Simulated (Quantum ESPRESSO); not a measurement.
# NbSi₂ seen along its three axes

NbSi₂, hexagonal, space group P6₂22 (No. 180); a = 4.739 Å and c = 6.542 Å. Cell and atoms were relaxed with LDA in Quantum ESPRESSO.

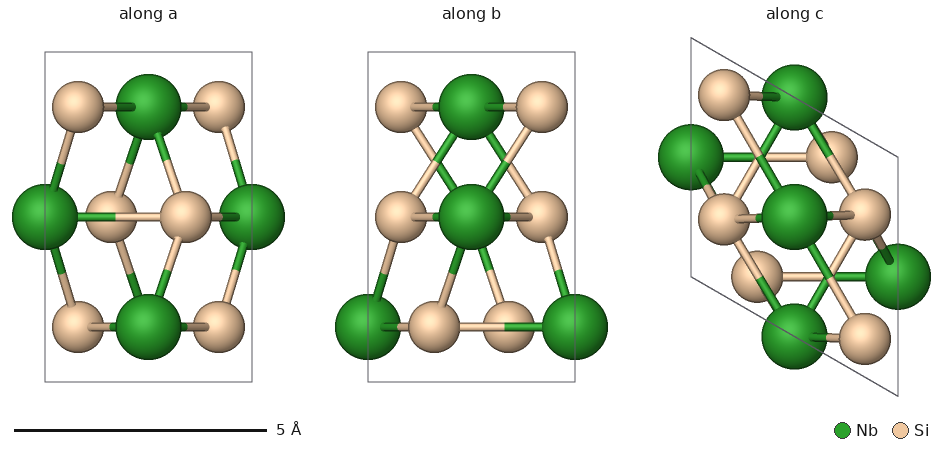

Down c the outline of the cell is a rhombus with angles of 60° and 120°, 4.74 Å on a side. The other two views show the cell's height c = 6.54 Å.

Measured cost: 3 min on 4 MPI ranks of Arm Neoverse V2, shared host (Quantum ESPRESSO's pw.x, cell relaxation, LDA, NbSi2, 9 atoms, k-mesh 6×6×4, cutoff 612.3 eV).

[This study's Quantum ESPRESSO runs used version 7.5.]
